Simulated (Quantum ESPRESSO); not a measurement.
# PbF₂: infrared lines

Fluorocronite (PbF₂), cubic, space group Fm3̄m (No. 225), with a = 5.811 Å. The modes were computed with LDA in Quantum ESPRESSO, at the computed lattice constants. Each line is drawn with a width of 8 cm⁻¹, chosen for the plot; the lines are those of transverse modes, and the longitudinal ones of polar modes lie higher.

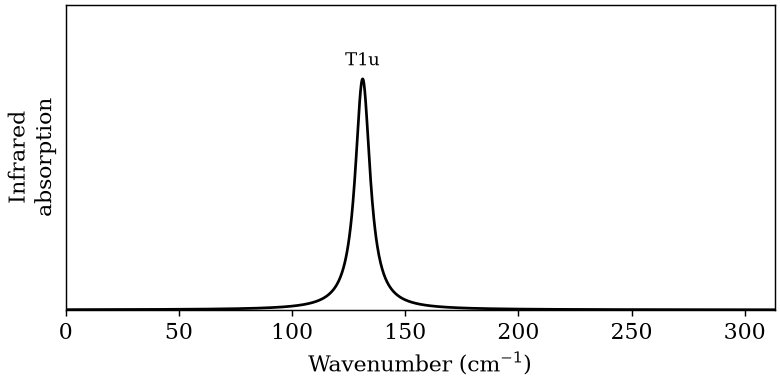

Of the 9 modes at the zone centre three are acoustic. The other 6 lie at two frequencies. Only the T1u mode at 131.2 cm⁻¹ shows in the infrared spectrum.

```
frequency (cm⁻¹)  modes  symmetry  infrared (strongest = 100)
           131.2      3       T1u                         100
           261.8      3       T2g                           0
```

Wall times in the study that this comes from, which may hold more runs than are used here (LDA, PbF2, 3 atoms, k-mesh 8×8×8, cutoff 92 Ry), on shared hosts:

| program | run | hardware | wall time |
| --- | --- | --- | --- |
| Quantum ESPRESSO's pw.x | SCF | 4 MPI ranks of Intel Xeon Platinum 8259CL at 2.50GHz (Skylake/Cascade Lake) | 16 s |
| Quantum ESPRESSO's ph.x | phonons by linear response | 4 MPI ranks of Intel Xeon Platinum 8259CL at 2.50GHz (Skylake/Cascade Lake) | 6.3 min |
| Quantum ESPRESSO's dynmat.x | zone-centre modes, IR and Raman | 1 thread of Intel Xeon Platinum 8259CL at 2.50GHz (Skylake/Cascade Lake) | 0.61 s |

Each time is that of one step. Some steps read the files of earlier runs, which need not all be listed here.

[This study's Quantum ESPRESSO runs used version 7.5.]
